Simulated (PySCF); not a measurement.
GW calculation of C$_{2}$H$_{5}$NSSi

System: C$_{2}$H$_{5}$NSSi, SMILES C1=N[SiH2]SC1.
Method: G0W0 (B3LYP)/cc-pVDZ, RKS (PySCF 2.14.0).

The geometry comes from this level: GFN2-xTB.

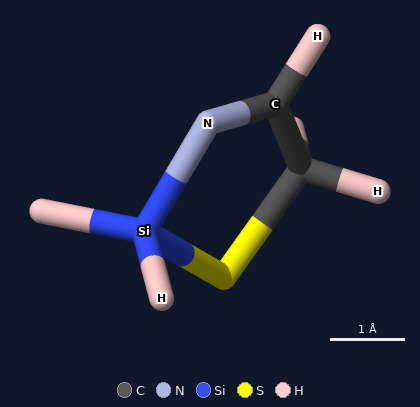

Figure 1. The structure (stick view, seen at a tilt). Bond lengths as drawn: C–C 1.49 Å, C–H 1.09 Å, C–N 1.25 Å, C–S 1.82 Å, H–Si 1.45 Å, N–Si 1.74 Å and S–Si 2.16 Å.

**Key numbers**

| quantity | value |
| --- | --- |
| outcome | converged |
| total energy | −821.711082 hartree |
| basis functions | 103 |
| HOMO | −6.46 eV |
| LUMO | −0.74 eV |
| dipole moment | 1.24 D |
| hardware | 1 thread of Arm Neoverse V2, 24 GiB of memory available, shared host |
| wall time | 36 s |
| peak memory | 0.6 GiB |

**The input (input.py)**
```python
from pyscf import gto, dft, gw

mol = gto.M(
    atom='''
C       -0.526700       0.713540       0.748700
N       -0.387070      -0.460770       1.167190
Si       0.393870      -1.587740       0.103820
S        0.720930      -0.184940      -1.509970
C       -0.065680       1.179020      -0.592410
H       -1.008860       1.457460       1.378070
H        1.657260      -2.025150       0.668200
H       -0.529210      -2.631910      -0.301160
H        0.656010       1.990940      -0.486390
H       -0.910560       1.549540      -1.176050
''',
    max_memory=1860,
    verbose=4,
    basis='cc-pvdz',
)

mf = dft.RKS(mol)
mf.xc = 'b3lyp'
mf.conv_tol = 1e-10
mf.grids.level = 5
mf.kernel()
if not mf.converged:
    mf = mf.newton().run(mf.mo_coeff, mf.mo_occ)

e_final = mf.e_tot
print('Final energy', e_final)

nocc = mol.nelec[0]
orbs = list(range(max(0, nocc - 2), min(mol.nao, nocc + 2)))
mygw = gw.GW(mf, freq_int='ac')
mygw.orbs = orbs
mygw.kernel()
print('orbital   mean field (eV)   quasiparticle (eV)')
for p in orbs:
    print('%4d %12.4f %12.4f' % (p + 1, mf.mo_energy[p] * 27.211386, mygw.mo_energy[p] * 27.211386))
```

Command:
```bash
OMP_NUM_THREADS=1 python input.py
```

**What the program printed**
```
PySCF version 2.14.0

[INPUT] num. atoms = 10
[INPUT] num. electrons = 54
[INPUT] charge = 0
[INPUT] spin (= nelec alpha-beta = 2S) = 0
[INPUT] symmetry False subgroup None
[INPUT] Mole.unit = angstrom
[INPUT] Symbol           X                Y                Z      unit          X                Y                Z       unit  Magmom
[INPUT]  1 C     -0.526700000000   0.713540000000   0.748700000000 AA   -0.995318749808   1.348395178922   1.414837949462 Bohr   0.0
[INPUT]  2 N     -0.387070000000  -0.460770000000   1.167190000000 AA   -0.731456291035  -0.870729106416   2.205669435331 Bohr   0.0
[INPUT]  3 Si     0.393870000000  -1.587740000000   0.103820000000 AA    0.744306428682  -3.000393757017   0.196191366252 Bohr   0.0
[INPUT]  4 S      0.720930000000  -0.184940000000  -1.509970000000 AA    1.362360254983  -0.349485949477  -2.853429756310 Bohr   0.0
[INPUT]  5 C     -0.065680000000   1.179020000000  -0.592410000000 AA   -0.124117211861   2.228024895385  -1.119492653454 Bohr   0.0
[INPUT]  6 H     -1.008860000000   1.457460000000   1.378070000000 AA   -1.906469098029   2.754200237509   2.604174880479 Bohr   0.0
[INPUT]  7 H      1.657260000000  -2.025150000000   0.668200000000 AA    3.131767517197  -3.826978861163   1.262714996434 Bohr   0.0
[INPUT]  8 H     -0.529210000000  -2.631910000000  -0.301160000000 AA   -1.000061962381  -4.973589084504  -0.569109919674 Bohr   0.0
[INPUT]  9 H      0.656010000000   1.990940000000  -0.486390000000 AA    1.239679234976   3.762331330442  -0.919143889727 Bohr   0.0
[INPUT] 10 H     -0.910560000000   1.549540000000  -1.176050000000 AA   -1.720709019984   2.928206219059  -2.222412408795 Bohr   0.0

nuclear repulsion = 280.458251794387
number of shells = 40
number of NR pGTOs = 195
number of NR cGTOs = 103
basis = cc-pvdz
ecp = {}

******** <class 'pyscf.dft.rks.RKS'> ********
method = RKS
initial guess = minao
damping factor = 0
level_shift factor = 0
DIIS = <class 'pyscf.scf.diis.CDIIS'>
diis_start_cycle = 1
diis_space = 8
diis_damp = 0
SCF conv_tol = 1e-10
SCF conv_tol_grad = None
SCF max_cycles = 50
direct_scf = True
direct_scf_tol = 1e-13
XC library pyscf.dft.libxc version 7.0.0
    S. Lehtola, C. Steigemann, M. J.T. Oliveira, and M. A.L. Marques.,  SoftwareX 7, 1–5 (2018)
XC functionals = b3lyp
    P. J. Stephens, F. J. Devlin, C. F. Chabalowski, and M. J. Frisch.,  J. Phys. Chem. 98, 11623 (1994)
radial grids:
    Treutler-Ahlrichs [JCP 102, 346 (1995); DOI:10.1063/1.469408] (M4) radial grids

becke partition: Becke, JCP 88, 2547 (1988); DOI:10.1063/1.454033
pruning grids: <function nwchem_prune>
grids dens level: 5
symmetrized grids: False
atomic radii adjust function: <function treutler_atomic_radii_adjust>
small_rho_cutoff = 0
Set gradient conv threshold to 1e-05
Initial guess from minao.
tot grids = 332376
init E= -822.339008523213
  HOMO = -0.279208055406529  LUMO = -0.0904765319550487  gap/eV = 5.13565
cycle= 1 E= -821.658386452947  delta_E= 0.681  |g|= 0.454  |ddm|= 2.96
  HOMO = -0.168405789211814  LUMO = 0.00575254786843438  gap/eV = 4.73909
cycle= 2 E= -821.561135262485  delta_E= 0.0973  |g|= 0.797  |ddm|= 1.18
  HOMO = -0.223417123487329  LUMO = -0.0245814629393695  gap/eV = 5.41059
cycle= 3 E= -821.706767480215  delta_E= -0.146  |g|= 0.124  |ddm|= 0.767
  HOMO = -0.239476262406664  LUMO = -0.0284834295239875  gap/eV = 5.74141
cycle= 4 E= -821.710786207216  delta_E= -0.00402  |g|= 0.0306  |ddm|= 0.151
  HOMO = -0.237820336018719  LUMO = -0.0270723680658889  gap/eV = 5.73474
cycle= 5 E= -821.711057585217  delta_E= -0.000271  |g|= 0.00862  |ddm|= 0.0434
  HOMO = -0.237286837626888  LUMO = -0.0273008719911725  gap/eV = 5.71401
cycle= 6 E= -821.711080296142  delta_E= -2.27e-05  |g|= 0.0025  |ddm|= 0.0109
  HOMO = -0.237500883707235  LUMO = -0.0271629195875902  gap/eV = 5.72359
cycle= 7 E= -821.711081970222  delta_E= -1.67e-06  |g|= 0.000543  |ddm|= 0.00265
  HOMO = -0.237467293035178  LUMO = -0.0272051377355909  gap/eV = 5.72152
cycle= 8 E= -821.71108204759  delta_E= -7.74e-08  |g|= 0.000153  |ddm|= 0.00065
  HOMO = -0.237461271506289  LUMO = -0.0271818005371052  gap/eV = 5.72200
cycle= 9 E= -821.711082052961  delta_E= -5.37e-09  |g|= 5.12e-05  |ddm|= 0.000159
  HOMO = -0.237459301912556  LUMO = -0.0271902711719134  gap/eV = 5.72171
cycle= 10 E= -821.711082053704  delta_E= -7.43e-10  |g|= 9.9e-06  |ddm|= 7.09e-05
  HOMO = -0.237461604542056  LUMO = -0.0271897154018652  gap/eV = 5.72179
cycle= 11 E= -821.711082053722  delta_E= -1.84e-11  |g|= 5.79e-06  |ddm|= 1.55e-05
  HOMO = -0.237459741769651  LUMO = -0.0271897795667098  gap/eV = 5.72174
```

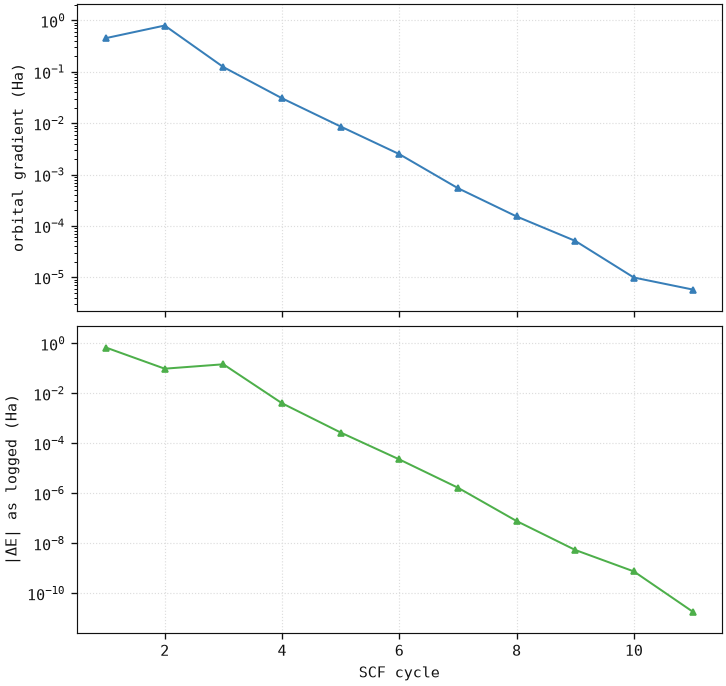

Figure 2. Convergence of the self-consistent field: orbital gradient and size of the energy change against the SCF cycle. The residual falls almost steadily, with no more than small rises.

```
Extra cycle  E= -821.711082053715  delta_E= 7.28e-12  |g|= 7.62e-06  |ddm|= 1.31e-05
converged SCF energy = -821.711082053715
Final energy -821.711082053715

******** <class 'pyscf.gw.gw_ac.GWAC'> ********
method = GWAC
GW nocc = 27, nvir = 76
frozen orbitals = None
off-diagonal self-energy = False
GW density matrix = False
density-fitting for exchange = False
outcore for self-energy= False
broadening parameter = 5.000e-03
number of grids = 100
analytic continuation method = pade
imaginary frequency cutoff = 5.0
Pade points = 18
Pade step ratio = 0.667
use perturbative linearized QP eqn = False
QPE max iter = 100
QPE tolerance = 1.0e-06

Starting get_sigma_diag main loop with 100 frequency points.
   0    1    2    3    4    5    6    7    8    9   10   11
  12   13   14   15   16   17   18   19   20   21   22   23
  24   25   26   27   28   29   30   31   32   33   34   35
  36   37   38   39   40   41   42   43   44   45   46   47
  48   49   50   51   52   53   54   55   56   57   58   59
  60   61   62   63   64   65   66   67   68   69   70   71
  72   73   74   75   76   77   78   79   80   81   82   83
  84   85   86   87   88   89   90   91   92   93   94   95
  96   97   98   99
Finished get_sigma_diag main loop.

WARN: GW QP energies may not be sorted from min to max

orbital   mean field (eV)   quasiparticle (eV)
  26      -7.0286      -8.7350
  27      -6.4616      -8.3857
  28      -0.7399       1.9750
  29       0.1537       2.5929
```

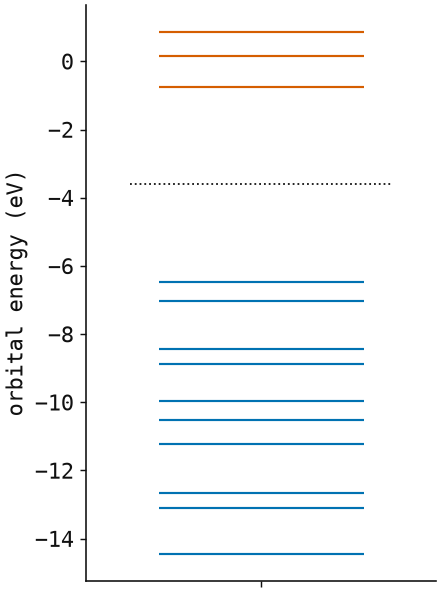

Figure 3. Orbital energies near the frontier; the dotted line parts filled from empty levels, and levels within 0.02 eV of each other stand side by side. Highest filled −6.46 eV, lowest empty −0.74 eV, 5.72 eV apart.
